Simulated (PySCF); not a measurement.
# PBE0/cc-pVTZ run of [CH3]− (SMILES [CH3-])

What is the energy change on altering one bond length of [CH3]− at PBE0/cc-pVTZ? 

The results are computed with PySCF 2.14.0.

1 further run of the same task is left out (set aside as unsound or not needed).

### Step 1. Starting point

[CH3]−: 4 atoms, total charge -1, spin state singlet. As SMILES, `[CH3-]`. The coordinates come from a PBE0-D4/def2-TZVPD relaxation.

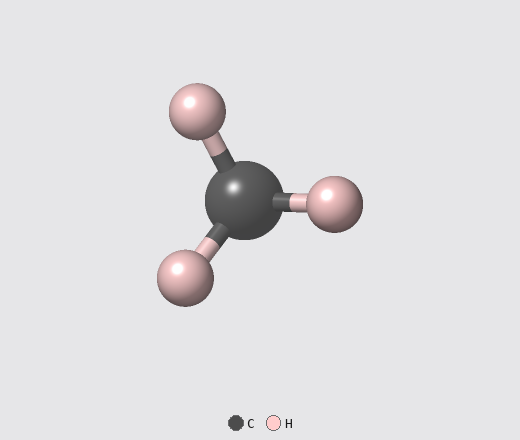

Viewed from a chosen angle; carbon dark grey, hydrogen pink.

### Step 2. A single-point energy at PBE0/cc-pVTZ

Input file calc.py:

```python
from pyscf import gto, dft

mol = gto.M(
    atom='''
C     -0.146350    -0.155270     0.261210
H      0.134550     0.900100     0.465250
H     -0.783290    -0.107350    -0.647820
H      0.795090    -0.637480    -0.078660
''',
    max_memory=1860,
    verbose=4,
    basis='cc-pvtz',
    charge=-1,
)

calc0 = dft.RKS(mol)
calc0.xc = 'pbe0'
calc0.grids.level = 5
calc0.conv_tol = 1e-10
calc0.kernel()
if not calc0.converged:
    calc0 = calc0.newton().run(calc0.mo_coeff, calc0.mo_occ)

e_tot = calc0.e_tot
print(f'total energy: {e_tot:.8f} hartree')
```

Command:

```bash
$ OMP_NUM_THREADS=1 python calc.py
```

The log of the run:

```text
PySCF version 2.14.0

[INPUT] num. atoms = 4
[INPUT] num. electrons = 10
[INPUT] charge = -1
[INPUT] spin (= nelec alpha-beta = 2S) = 0
[INPUT] symmetry False subgroup None
[INPUT] Mole.unit = angstrom
[INPUT] Symbol           X                Y                Z      unit          X                Y                Z       unit  Magmom
[INPUT]  1 C     -0.146350000000  -0.155270000000   0.261210000000 AA   -0.276561418330  -0.293417775361   0.493615360998 Bohr   0.0
[INPUT]  2 H      0.134550000000   0.900100000000   0.465250000000 AA    0.254262650060   1.700942484721   0.879195079454 Bohr   0.0
[INPUT]  3 H     -0.783290000000  -0.107350000000  -0.647820000000 AA   -1.480203576111  -0.202862099472  -1.224202378016 Bohr   0.0
[INPUT]  4 H      0.795090000000  -0.637480000000  -0.078660000000 AA    1.502502344380  -1.204662609888  -0.148645856958 Bohr   0.0

nuclear repulsion = 9.47566523020272
number of shells = 27
number of NR pGTOs = 90
number of NR cGTOs = 72
basis = cc-pvtz
ecp = {}

******** <class 'pyscf.dft.rks.RKS'> ********
method = RKS
initial guess = minao
damping factor = 0
level_shift factor = 0
DIIS = <class 'pyscf.scf.diis.CDIIS'>
diis_start_cycle = 1
diis_space = 8
diis_damp = 0
SCF conv_tol = 1e-10
SCF conv_tol_grad = None
SCF max_cycles = 50
direct_scf = True
direct_scf_tol = 1e-13
XC library pyscf.dft.libxc version 7.0.0
    S. Lehtola, C. Steigemann, M. J.T. Oliveira, and M. A.L. Marques.,  SoftwareX 7, 1–5 (2018)
XC functionals = pbe0
radial grids:
    Treutler-Ahlrichs [JCP 102, 346 (1995); DOI:10.1063/1.469408] (M4) radial grids

becke partition: Becke, JCP 88, 2547 (1988); DOI:10.1063/1.454033
pruning grids: <function nwchem_prune>
grids dens level: 5
symmetrized grids: False
atomic radii adjust function: <function treutler_atomic_radii_adjust>
small_rho_cutoff = 0
Set gradient conv threshold to 1e-05
Initial guess from minao.
tot grids = 113600
init E= -39.5786901084198
  HOMO = -0.236265911538847  LUMO = 0.0351538348746505  gap/eV = 7.38571
cycle= 1 E= -39.6700035649422  delta_E= -0.0913  |g|= 0.576  |ddm|= 1.11
  HOMO = 0.235097804899899  LUMO = 0.30817413195075  gap/eV = 1.98851
cycle= 2 E= -39.5929472595674  delta_E= 0.0771  |g|= 0.771  |ddm|= 1.65
  HOMO = 0.0954272536112892  LUMO = 0.273288015560519  gap/eV = 4.83984
cycle= 3 E= -39.7770087106479  delta_E= -0.184  |g|= 0.00949  |ddm|= 1.04
  HOMO = 0.0927219302856024  LUMO = 0.272797036991189  gap/eV = 4.90009
cycle= 4 E= -39.7770308130197  delta_E= -2.21e-05  |g|= 0.0021  |ddm|= 0.0322
  HOMO = 0.0920601761751545  LUMO = 0.272431941770625  gap/eV = 4.90817
cycle= 5 E= -39.7770323236293  delta_E= -1.51e-06  |g|= 0.000586  |ddm|= 0.0113
  HOMO = 0.0919730776356094  LUMO = 0.272455642870575  gap/eV = 4.91118
cycle= 6 E= -39.7770324432041  delta_E= -1.2e-07  |g|= 5.76e-05  |ddm|= 0.00217
  HOMO = 0.0919783672268668  LUMO = 0.272455054760966  gap/eV = 4.91102
cycle= 7 E= -39.7770324487458  delta_E= -5.54e-09  |g|= 1.93e-05  |ddm|= 0.00103
  HOMO = 0.0919817481081626  LUMO = 0.272457072399593  gap/eV = 4.91098
cycle= 8 E= -39.7770324491585  delta_E= -4.13e-10  |g|= 2.01e-06  |ddm|= 0.00031
  HOMO = 0.0919820461740493  LUMO = 0.272457245670918  gap/eV = 4.91098
cycle= 9 E= -39.7770324491601  delta_E= -1.63e-12  |g|= 1.16e-07  |ddm|= 4.69e-06
  HOMO = 0.0919820617630087  LUMO = 0.272457239540019  gap/eV = 4.91098
Extra cycle  E= -39.7770324491599  delta_E= 2.42e-13  |g|= 7e-08  |ddm|= 4e-07
converged SCF energy = -39.7770324491599
total energy: -39.77703245 hartree
```

Wall time 4.2 s (1 thread of Arm Neoverse V2, shared host); peak memory 0.33 GiB.

### Step 3. The distorted shape

Input file start.xyz:

```xyz
4

C      0.617976    -0.212774     1.352043
H      0.898876     0.842596     1.556083
H     -0.783290    -0.107350    -0.647820
H      1.559416    -0.694984     1.012173
```

Input file calc.py:

```python
from pyscf import gto, dft

mol = gto.M(
    atom='start.xyz',
    max_memory=1860,
    basis='cc-pvtz',
    charge=-1,
    verbose=3,
)

calc0 = dft.RKS(mol)
calc0.xc = 'pbe0'
calc0.conv_tol = 1e-10
calc0.grids.level = 5
calc0.kernel()
if not calc0.converged:
    calc0 = calc0.newton().run(calc0.mo_coeff, calc0.mo_occ)

etot = calc0.e_tot
print(f'total energy: {etot:.8f} hartree')
```

Command:

```bash
$ OMP_NUM_THREADS=1 python calc.py
```

The log of the run:

```text
converged SCF energy = -39.6503236394312
total energy: -39.65032364 hartree
```

Run time: 4.8 s. Hardware: 1 thread of Arm Neoverse V2, shared host; peak memory 0.33 GiB.

### Step 4. Results

Level: PBE0/cc-pVTZ.

```
                                                              quantity         value
                                             first shape: total energy  -39.77703 Eh
                                              first shape: HOMO energy       2.50 eV
                                              first shape: LUMO energy       7.41 eV
    first shape: HOMO–LUMO gap (to an unbound level, set by the basis)       4.91 eV
                                         distorted shape: total energy  -39.65032 Eh
                                          distorted shape: HOMO energy       0.67 eV
                                          distorted shape: LUMO energy       4.06 eV
distorted shape: HOMO–LUMO gap (to an unbound level, set by the basis)       3.40 eV
     energy change with the C1–H3 bond stretched from 1.111 to 2.444 Å      3.448 eV
```

**Reading.** With the C1–H3 bond stretched from 1.111 to 2.444 Å the energy rises by 3.45 eV (80 kcal/mol). The HOMO (first shape) lies at positive energy, 2.50 eV; only total energies tell whether the electron is bound. The HOMO (distorted shape) lies at positive energy, 0.67 eV; only total energies tell whether the electron is bound.
